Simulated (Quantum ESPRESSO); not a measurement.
# KMnAs: magnetism against a distortion at fixed volume

Wanted: the trend of the moments of KMnAs with a distortion at fixed volume.

Main program and level: Quantum ESPRESSO 7.5; PBEsol; plane waves with GBRV 1.5 PBEsol potentials, no spin-orbit coupling.

## Step 1: Set-up

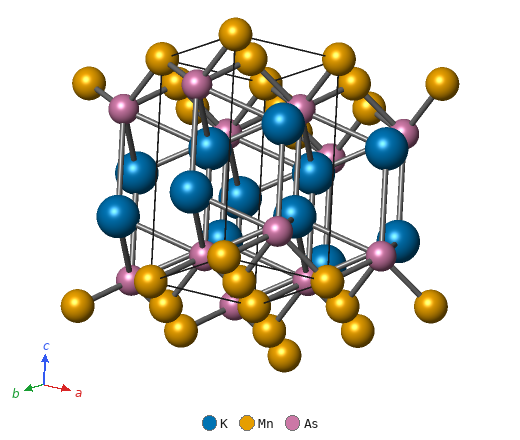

The starting structure, seen from a free direction (potassium blue, manganese orange, arsenic pink). 2×2×1 cells are drawn. Some periodic images of atoms are drawn too.

The cell comes from Materials Project 2023-11-01, a database of computed structures, and need not be the stable phase.

## Step 2: Factor along z 0.92, ferro ++

Lengths along Cartesian z scale by the factor and those normal to it by its inverse root. Atoms keep their fractional places. Seeded atoms are those given a starting moment.

Contents of pw.in:

```
&CONTROL
  calculation = 'scf'
  prefix = 'pwscf'
  outdir = './tmp'
  pseudo_dir = './pseudo'
  disk_io = 'nowf'
  tprnfor = .true.
  tstress = .true.
/
&SYSTEM
  ibrav = 0
  nat = 6
  ntyp = 3
  ecutwfc = 40
  ecutrho = 280
  nbnd = 43
  occupations = 'smearing'
  smearing = 'fd'
  degauss = 0.00734986
  nspin = 2
  starting_magnetization(1) = 0
  starting_magnetization(2) = 0.2333
  starting_magnetization(3) = 0
/
&ELECTRONS
  conv_thr = 1.2d-08
  electron_maxstep = 150
  mixing_beta = 0.3
/
ATOMIC_SPECIES
K      39.0983 k_pbesol_v1.4.uspp.F.UPF
Mn     54.9380 mn_pbesol_v1.5.uspp.F.UPF
As     74.9216 as_pbesol_v1.uspp.F.UPF
CELL_PARAMETERS bohr
   8.6133460309    0.0000000000    0.0000000000
   0.0000000000    8.6133460309    0.0000000000
   0.0000000000    0.0000000000   13.8642790522
ATOMIC_POSITIONS crystal
K       0.5000000000    0.0000000000    0.6528580000
K       0.0000000000    0.5000000000    0.3471420000
Mn      0.5000000000    0.5000000000    0.0000000000
Mn      0.0000000000    0.0000000000    0.0000000000
As      0.5000000000    0.0000000000    0.1707350000
As      0.0000000000    0.5000000000    0.8292650000
K_POINTS automatic
6 6 6 0 0 0
```

The run is started by

```sh
$ OMP_NUM_THREADS=1 mpirun -n 2 pw.x -nk 2 -in pw.in > pw.out
```

The log of the run:

```text
Program PWSCF v.7.5 starts

     Message from routine setup:
     using ibrav=0 with symmetry is DISCOURAGED, use correct ibrav instead

     K-points division:     npool     =       2
     Subspace diagonalization in iterative solution of the eigenvalue problem:

     bravais-lattice index     =            0
     lattice parameter (alat)  =       8.6133  a.u.
     unit-cell volume          =    1028.5871 (a.u.)^3
     number of atoms/cell      =            6
     number of atomic types    =            3
     number of electrons       =        58.00
     number of Kohn-Sham states=           43
     kinetic-energy cutoff     =      40.0000  Ry
     charge density cutoff     =     280.0000  Ry
     scf convergence threshold =      1.2E-08
     mixing beta               =       0.3000
     number of iterations used =            8  plain     mixing
     Exchange-correlation= SLA  PW   PSX  PSC
                           (   1   4  10   8   0   0   0)

     celldm(1)=   8.613346  celldm(2)=   0.000000  celldm(3)=   0.000000
     celldm(4)=   0.000000  celldm(5)=   0.000000  celldm(6)=   0.000000

     crystal axes: (cart. coord. in units of alat)
               a(1) = (   1.000000   0.000000   0.000000 )
               a(2) = (   0.000000   1.000000   0.000000 )
               a(3) = (   0.000000   0.000000   1.609628 )

     reciprocal axes: (cart. coord. in units 2 pi/alat)
               b(1) = (  1.000000  0.000000  0.000000 )
               b(2) = (  0.000000  1.000000  0.000000 )
               b(3) = (  0.000000  0.000000  0.621262 )

     PseudoPot. # 1 for K  read from file:
     k_pbesol_v1.4.uspp.F.UPF
     Pseudo is Ultrasoft + core correction, Zval =  9.0

     PseudoPot. # 2 for Mn read from file:
     mn_pbesol_v1.5.uspp.F.UPF
     Pseudo is Ultrasoft + core correction, Zval = 15.0

     PseudoPot. # 3 for As read from file:
     as_pbesol_v1.uspp.F.UPF
     Pseudo is Ultrasoft + core correction, Zval =  5.0

     atomic species   valence    mass     pseudopotential
     K                 9.00    39.09830     K ( 1.00)
     Mn               15.00    54.93800     Mn( 1.00)
     As                5.00    74.92160     As( 1.00)

     Starting magnetic structure
     atomic species   magnetization
     K               0.000
     Mn              0.233
     As              0.000

     16 Sym. Ops., with inversion, found ( 8 have fractional translation)

   Cartesian axes

     site n.     atom                  positions (alat units)
         1        K      tau(   1) = (   0.5000000   0.0000000   1.0508582  )
         2        K      tau(   2) = (   0.0000000   0.5000000   0.5587693  )
         3        Mn     tau(   3) = (   0.5000000   0.5000000   0.0000000  )
         4        Mn     tau(   4) = (   0.0000000   0.0000000   0.0000000  )
         5        As     tau(   5) = (   0.5000000   0.0000000   0.2748198  )
         6        As     tau(   6) = (   0.0000000   0.5000000   1.3348078  )

     number of k points=    40  Fermi-Dirac smearing, width (Ry)=  0.0073
                       cart. coord. in units 2pi/alat
        k(    1) = (   0.0000000   0.0000000   0.0000000), wk =   0.0046296
        k(    2) = (   0.0000000   0.0000000   0.1035436), wk =   0.0092593
        k(    3) = (   0.0000000   0.0000000   0.2070872), wk =   0.0092593
        k(    4) = (   0.0000000   0.0000000  -0.3106309), wk =   0.0046296
        k(    5) = (   0.0000000   0.1666667   0.0000000), wk =   0.0185185
        [... 35 further k-points ...]

     Dense  grid:    81401 G-vectors     FFT dimensions: (  48,  48,  75)

     Smooth grid:    35227 G-vectors     FFT dimensions: (  36,  36,  60)

     Check: negative core charge=   -0.000018
     Generating pointlists ...
     new r_m :   0.3093 (alat units)  2.6641 (a.u.) for type    1
     new r_m :   0.2354 (alat units)  2.0272 (a.u.) for type    2
     new r_m :   0.2354 (alat units)  2.0272 (a.u.) for type    3

     Initial potential from superposition of free atoms

     starting charge      55.9920, renormalised to      58.0000
     Starting wfcs are   50 randomized atomic wfcs

     Self-consistent Calculation

     iteration #  1     ecut=    40.00 Ry     beta= 0.30
     Davidson diagonalization with overlap
     ethr =  1.00E-02,  avg # of iterations =  6.1

     total energy              =    -612.66744194 Ry
     estimated scf accuracy    <       9.45189593 Ry

     total magnetization       =     5.34 Bohr mag/cell
     absolute magnetization    =     5.53 Bohr mag/cell

     iteration #  2     ecut=    40.00 Ry     beta= 0.30
     Davidson diagonalization with overlap
     ethr =  1.00E-02,  avg # of iterations =  3.5

     total energy              =    -613.42435392 Ry
     estimated scf accuracy    <      29.92771403 Ry

     total magnetization       =     0.92 Bohr mag/cell
     absolute magnetization    =     0.95 Bohr mag/cell

     [... further iterations left out ...]

     iteration # 14     ecut=    40.00 Ry     beta= 0.30
     Davidson diagonalization with overlap
     ethr =  1.87E-10,  avg # of iterations =  6.5

     negative rho (up, down):  0.000E+00 4.633E-04

     total energy              =    -616.03305654 Ry
     estimated scf accuracy    <       0.00000002 Ry

     total magnetization       =     8.46 Bohr mag/cell
     absolute magnetization    =     8.70 Bohr mag/cell

     iteration # 15     ecut=    40.00 Ry     beta= 0.30
     Davidson diagonalization with overlap
     ethr =  2.64E-11,  avg # of iterations =  5.5

     negative rho (up, down):  0.000E+00 4.633E-04

     Magnetic moment per site  (integrated on atomic sphere of radius R)
     atom   1 (R=0.309)  charge=  8.0881  magn=  0.0430
     atom   2 (R=0.309)  charge=  8.0881  magn=  0.0430
     atom   3 (R=0.235)  charge= 13.2945  magn=  3.7677
     atom   4 (R=0.235)  charge= 13.2945  magn=  3.7677
     atom   5 (R=0.235)  charge=  3.0566  magn= -0.0298
     atom   6 (R=0.235)  charge=  3.0566  magn= -0.0298

     End of self-consistent calculation

     [... lines left out ...]
     the Fermi energy is     7.1464 ev

!    total energy              =    -616.03305655 Ry
     estimated scf accuracy    <          9.7E-09 Ry
     smearing contrib. (-TS)   =      -0.00902576 Ry
     internal energy E=F+TS    =    -616.02403079 Ry

     The total energy is F=E-TS. E is the sum of the following terms:
     one-electron contribution =    -442.11631309 Ry
     hartree contribution      =     235.92282145 Ry
     xc contribution           =    -133.25694294 Ry
     ewald contribution        =    -276.57359621 Ry

     total magnetization       =     8.46 Bohr mag/cell
     absolute magnetization    =     8.70 Bohr mag/cell

     convergence has been achieved in  15 iterations

     negative rho (up, down):  0.000E+00 4.633E-04

     Forces acting on atoms (cartesian axes, Ry/au):

     atom    1 type  1   force =     0.00000000    0.00000000   -0.00097449
     atom    2 type  1   force =     0.00000000    0.00000000    0.00097449
     atom    3 type  2   force =     0.00000000    0.00000000    0.00000000
     atom    4 type  2   force =     0.00000000    0.00000000    0.00000000
     atom    5 type  3   force =     0.00000000    0.00000000   -0.00924789
     atom    6 type  3   force =     0.00000000    0.00000000    0.00924789

     Total force =     0.013151     Total SCF correction =     0.000133

     Computing stress (Cartesian axis) and pressure

     negative rho (up, down):  0.000E+00 4.633E-04
          total   stress  (Ry/bohr**3)                   (kbar)     P=      -29.50
  -0.00026854   0.00000000   0.00000000          -39.50        0.00        0.00
   0.00000000  -0.00026854   0.00000000            0.00      -39.50        0.00
   0.00000000   0.00000000  -0.00006450            0.00        0.00       -9.49

=------------------------------------------------------------------------------=
   JOB DONE.
=------------------------------------------------------------------------------=
```

Wall time 4.5 min (2 MPI ranks of Arm Neoverse V1, shared host); peak memory 0.68 GiB; 8.9 min of CPU time.

Spin moment in the atom's sphere by atom:

```csv
atom,spin moment in the atom's sphere (μB)
K1,0.04
K2,0.04
Mn3,3.77
Mn4,3.77
As5,-0.03
As6,-0.03
```

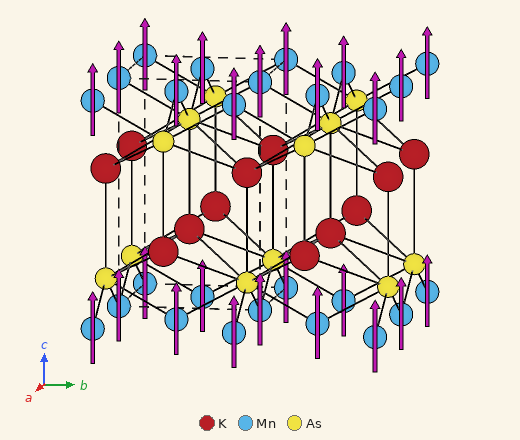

Spin moment in the atom's sphere as arrows, the longest 3.77 μB. Up and down stand for the sign. Arrows give size and sign along the axis of quantisation, drawn up and down the page. 2×2×1 cells are drawn. Some periodic images of atoms are drawn too.

This step gave:

```
smearing term TS       : 0.1228 eV
pressure               : -2.950 GPa
magnetization          : 8.463 μB
absolute magnetization : 8.7 μB
final state            : ferromagnetic
```

## Step 3: Factor along z 0.92, antiferro +-

Edit pw.in of step 2 so:

```diff
@@ -12,6 +12,6 @@
   nat = 6
-  ntyp = 3
+  ntyp = 4
   ecutwfc = 40
   ecutrho = 280
-  nbnd = 43
+  nbnd = 39
   occupations = 'smearing'
@@ -22,3 +22,4 @@
   starting_magnetization(2) = 0.2333
-  starting_magnetization(3) = 0
+  starting_magnetization(3) = -0.2333
+  starting_magnetization(4) = 0
 /
@@ -31,3 +32,4 @@
 K      39.0983 k_pbesol_v1.4.uspp.F.UPF
-Mn     54.9380 mn_pbesol_v1.5.uspp.F.UPF
+Mn1    54.9380 mn_pbesol_v1.5.uspp.F.UPF
+Mn2    54.9380 mn_pbesol_v1.5.uspp.F.UPF
 As     74.9216 as_pbesol_v1.uspp.F.UPF
@@ -40,4 +42,4 @@
 K       0.0000000000    0.5000000000    0.3471420000
-Mn      0.5000000000    0.5000000000    0.0000000000
-Mn      0.0000000000    0.0000000000    0.0000000000
+Mn1     0.5000000000    0.5000000000    0.0000000000
+Mn2     0.0000000000    0.0000000000    0.0000000000
 As      0.5000000000    0.0000000000    0.1707350000
```

The log of the run:

```text
     [... lines left out ...]
Program PWSCF v.7.5 starts
     [... lines left out ...]
     number of atoms/cell      =            6
     [... lines left out ...]
     number of electrons       =        58.00
     number of Kohn-Sham states=           39
     kinetic-energy cutoff     =      40.0000  Ry
     charge density cutoff     =     280.0000  Ry
     scf convergence threshold =      1.2E-08
     [... lines left out ...]
      8 Sym. Ops. (no inversion) found
     [... lines left out ...]
     number of k points=    40  Fermi-Dirac smearing, width (Ry)=  0.0073
     [... lines left out ...]
     iteration # 16     ecut=    40.00 Ry     beta= 0.30
     [... lines left out ...]
     Magnetic moment per site  (integrated on atomic sphere of radius R)
     atom   1 (R=0.309)  charge=  8.0826  magn= -0.0000
     atom   2 (R=0.309)  charge=  8.0826  magn= -0.0000
     atom   3 (R=0.235)  charge= 13.2904  magn=  3.7793
     atom   4 (R=0.235)  charge= 13.2907  magn= -3.7794
     atom   5 (R=0.235)  charge=  3.0682  magn= -0.0000
     atom   6 (R=0.235)  charge=  3.0682  magn= -0.0000
     [... lines left out ...]
     the Fermi energy is     7.1722 ev
!    total energy              =    -616.08328045 Ry
     estimated scf accuracy    <          9.7E-09 Ry
     smearing contrib. (-TS)   =      -0.00061525 Ry
     [... lines left out ...]
     total magnetization       =    -0.00 Bohr mag/cell
     absolute magnetization    =     8.49 Bohr mag/cell
     convergence has been achieved in  16 iterations
     [... lines left out ...]
     Total force =     0.001793     Total SCF correction =     0.000199
     [... lines left out ...]
          total   stress  (Ry/bohr**3)                   (kbar)     P=      -36.85
     [... lines left out ...]
```

The job ended after 4.2 min (2 MPI ranks; peak memory 0.67 GiB; 8.5 min of CPU time).

Spin moment in the atom's sphere by atom:

```csv
atom,spin moment in the atom's sphere (μB)
K1,0.00
K2,0.00
Mn3,3.78
Mn4,-3.78
As5,0.00
As6,0.00
```

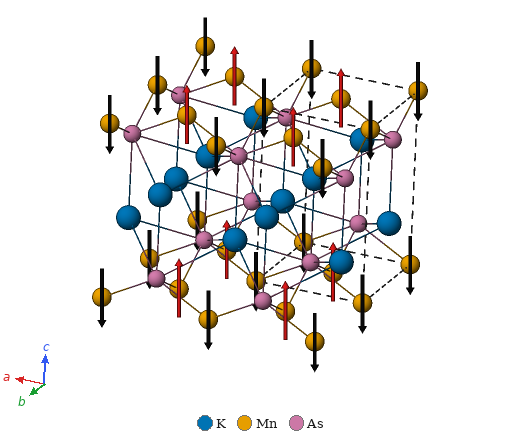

Spin moment in the atom's sphere as arrows, the longest 3.78 μB. Up and down stand for the sign. Arrows give size and sign along the axis of quantisation, drawn up and down the page. The two directions have two colours. 2×2×1 cells are drawn. Some periodic images of atoms are drawn too.

This step gave:

```
smearing term TS       : 0.008371 eV
pressure               : -3.685 GPa
magnetization          : 0 μB
absolute magnetization : 8.494 μB
final state            : antiferromagnetic
```

## Step 4: Factor along z 0.92, no spin polarisation

Edit pw.in of step 3 so:

```diff
@@ -12,3 +12,3 @@
   nat = 6
-  ntyp = 4
+  ntyp = 3
   ecutwfc = 40
@@ -19,7 +19,2 @@
   degauss = 0.00734986
-  nspin = 2
-  starting_magnetization(1) = 0
-  starting_magnetization(2) = 0.2333
-  starting_magnetization(3) = -0.2333
-  starting_magnetization(4) = 0
 /
@@ -32,4 +27,3 @@
 K      39.0983 k_pbesol_v1.4.uspp.F.UPF
-Mn1    54.9380 mn_pbesol_v1.5.uspp.F.UPF
-Mn2    54.9380 mn_pbesol_v1.5.uspp.F.UPF
+Mn     54.9380 mn_pbesol_v1.5.uspp.F.UPF
 As     74.9216 as_pbesol_v1.uspp.F.UPF
@@ -42,4 +36,4 @@
 K       0.0000000000    0.5000000000    0.3471420000
-Mn1     0.5000000000    0.5000000000    0.0000000000
-Mn2     0.0000000000    0.0000000000    0.0000000000
+Mn      0.5000000000    0.5000000000    0.0000000000
+Mn      0.0000000000    0.0000000000    0.0000000000
 As      0.5000000000    0.0000000000    0.1707350000
```

The log of the run:

```text
     [... lines left out ...]
Program PWSCF v.7.5 starts
     [... lines left out ...]
     number of atoms/cell      =            6
     [... lines left out ...]
     number of electrons       =        58.00
     number of Kohn-Sham states=           39
     kinetic-energy cutoff     =      40.0000  Ry
     charge density cutoff     =     280.0000  Ry
     scf convergence threshold =      1.2E-08
     [... lines left out ...]
     16 Sym. Ops., with inversion, found ( 8 have fractional translation)
     [... lines left out ...]
     number of k points=    40  Fermi-Dirac smearing, width (Ry)=  0.0073
     [... lines left out ...]
     iteration # 19     ecut=    40.00 Ry     beta= 0.30
     [... lines left out ...]
     the Fermi energy is     6.8660 ev
!    total energy              =    -615.88535156 Ry
     estimated scf accuracy    <          4.2E-09 Ry
     smearing contrib. (-TS)   =      -0.02702320 Ry
     [... lines left out ...]
     convergence has been achieved in  19 iterations
     [... lines left out ...]
     Total force =     0.097284     Total SCF correction =     0.000040
     [... lines left out ...]
          total   stress  (Ry/bohr**3)                   (kbar)     P=     -111.65
     [... lines left out ...]
```

Wall time 2.8 min (2 MPI ranks); peak memory 0.52 GiB.

Numbers from this step:

* smearing term TS: 0.3677 eV
* pressure: -11.16 GPa
* final state: non-magnetic (no spin polarisation)

## Step 5: Factor along z 1.08, ferro ++

Edit pw.in of step 4 so:

```diff
@@ -15,3 +15,3 @@
   ecutrho = 280
-  nbnd = 39
+  nbnd = 43
   occupations = 'smearing'
@@ -19,2 +19,6 @@
   degauss = 0.00734986
+  nspin = 2
+  starting_magnetization(1) = 0
+  starting_magnetization(2) = 0.2333
+  starting_magnetization(3) = 0
 /
@@ -30,5 +34,5 @@
 CELL_PARAMETERS bohr
-   8.6133460309    0.0000000000    0.0000000000
-   0.0000000000    8.6133460309    0.0000000000
-   0.0000000000    0.0000000000   13.8642790522
+   7.9497584089    0.0000000000    0.0000000000
+   0.0000000000    7.9497584089    0.0000000000
+   0.0000000000    0.0000000000   16.2754580177
 ATOMIC_POSITIONS crystal
```

The log of the run:

```text
     [... lines left out ...]
Program PWSCF v.7.5 starts
     [... lines left out ...]
     number of atoms/cell      =            6
     [... lines left out ...]
     number of electrons       =        58.00
     number of Kohn-Sham states=           43
     kinetic-energy cutoff     =      40.0000  Ry
     charge density cutoff     =     280.0000  Ry
     scf convergence threshold =      1.2E-08
     [... lines left out ...]
     16 Sym. Ops., with inversion, found ( 8 have fractional translation)
     [... lines left out ...]
     number of k points=    40  Fermi-Dirac smearing, width (Ry)=  0.0073
     [... lines left out ...]
     iteration # 17     ecut=    40.00 Ry     beta= 0.30
     [... lines left out ...]
     Magnetic moment per site  (integrated on atomic sphere of radius R)
     atom   1 (R=0.328)  charge=  8.0321  magn=  0.0357
     atom   2 (R=0.328)  charge=  8.0321  magn=  0.0357
     atom   3 (R=0.252)  charge= 13.2727  magn=  3.5052
     atom   4 (R=0.252)  charge= 13.2727  magn=  3.5052
     atom   5 (R=0.252)  charge=  2.9829  magn= -0.0687
     atom   6 (R=0.252)  charge=  2.9829  magn= -0.0687
     [... lines left out ...]
     the Fermi energy is     7.1629 ev
!    total energy              =    -616.04093060 Ry
     estimated scf accuracy    <          7.0E-09 Ry
     smearing contrib. (-TS)   =      -0.01088762 Ry
     [... lines left out ...]
     total magnetization       =     7.78 Bohr mag/cell
     absolute magnetization    =     8.19 Bohr mag/cell
     convergence has been achieved in  17 iterations
     [... lines left out ...]
     Total force =     0.032927     Total SCF correction =     0.000294
     [... lines left out ...]
          total   stress  (Ry/bohr**3)                   (kbar)     P=      -27.77
     [... lines left out ...]
```

Wall time 5.3 min (2 MPI ranks); peak memory 0.69 GiB.

This step gave:

```yaml
smearing_term_ts: 0.1481 eV
pressure: -2.777 GPa
magnetization: 7.78 μB
absolute_magnetization: 8.187 μB
final_state: ferromagnetic
largest_moment: 3.505 μB
```

## Step 6: Trends

The runs not shown differ from these in the moved quantity alone.

States, by row:

```csv
tetragonal,ferro ++,antiferro +-,no spin polarisation
0.92,ferromagnetic,antiferromagnetic,non-magnetic
0.96,ferromagnetic,antiferromagnetic,non-magnetic
1,ferromagnetic,antiferromagnetic,non-magnetic
1.04,ferromagnetic,antiferromagnetic,non-magnetic
1.08,ferromagnetic,antiferromagnetic,non-magnetic
```

Table of largest site moment by tetragonal:

```csv
tetragonal (factor),ferro ++ (μB),antiferro +- (μB)
0.9200,3.77,3.78
0.9600,3.71,3.73
1.0000,3.65,3.69
1.0400,3.58,3.65
1.0800,3.51,3.60
```

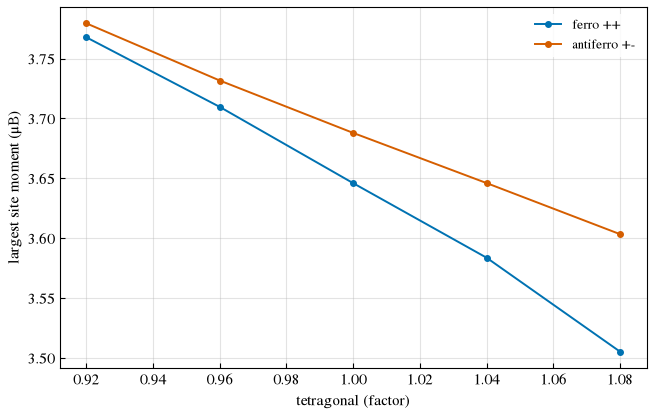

Largest site moment against tetragonal.

The energy less that of the parallel start by tetragonal; values in meV a seeded atom:

```csv
tetragonal (factor),antiferro +-,no spin polarisation
0.9200,-342,1005
0.9600,-373,921
1.0000,-395,848
1.0400,-410,774
1.0800,-417,698
```

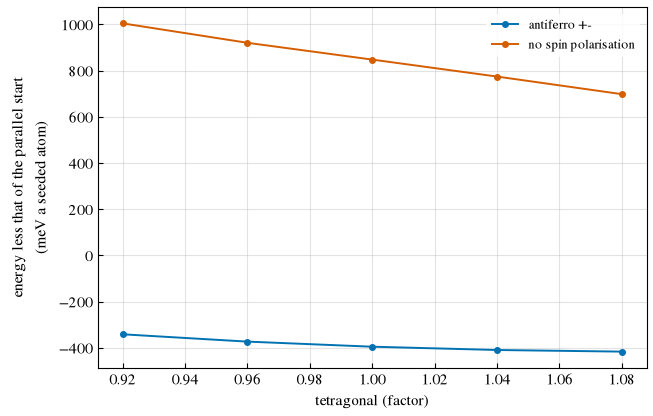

Energy less that of the parallel start, plotted against tetragonal.

The energy over the lowest by tetragonal; values in meV an atom:

```csv
tetragonal (factor),ferro ++,antiferro +-,no spin polarisation
0.9200,160,46.6,495
0.9600,145,20.3,452
1.0000,137,5.25,420
1.0400,137,0,395
1.0800,143,3.70,375
```

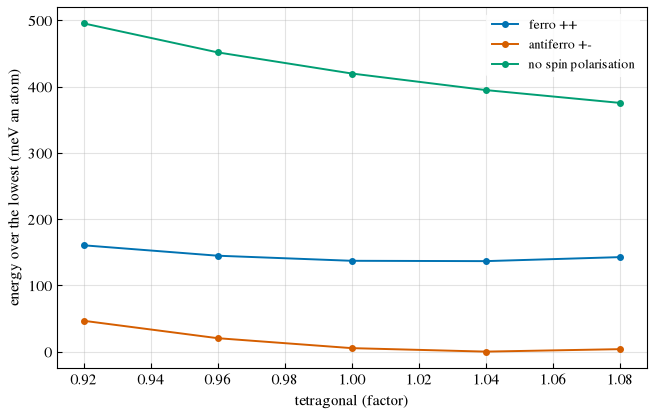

Energy over the lowest, plotted against tetragonal.

## Step 7: What came out

- moment, parallel start: 3.51 to 3.77 μB
- states met from these starts: antiferromagnetic and ferromagnetic

In words: The moment of the parallel start goes from 3.77 μB at 0.92 to 3.51 μB at 1.08. The net moment of the cell goes from 8.46 to 7.78 μB. The radius of the spheres follows the nearest distance, so part of the change of the site moments is the spheres'. The largest moment of the start antiferro +- lies between 3.60 and 3.78 μB. The start antiferro +- lies under the parallel one at every finished point, by 342 to 417 meV a seeded atom. Energies are free energies at an electronic temperature of 1160 K, which lowers moments and differences where the moments are itinerant.

[Logs and program files are shortened in this print: banners, set-up blocks, solver, clock and traceback lines can be left out without a mark of their own.]

[Logs are printed without paths, hosts, clocks, repeated set-up lines and the standing remarks that a program may print on its own settings, such as how far it seeks lower states.]

[Hosts, paths, dates, database ids (printed as entryN), source tags and the programs' standing remarks are cut or masked in the printed files.]

[Where a cell is said to come from a database of computed structures, the database is the Materials Project.]
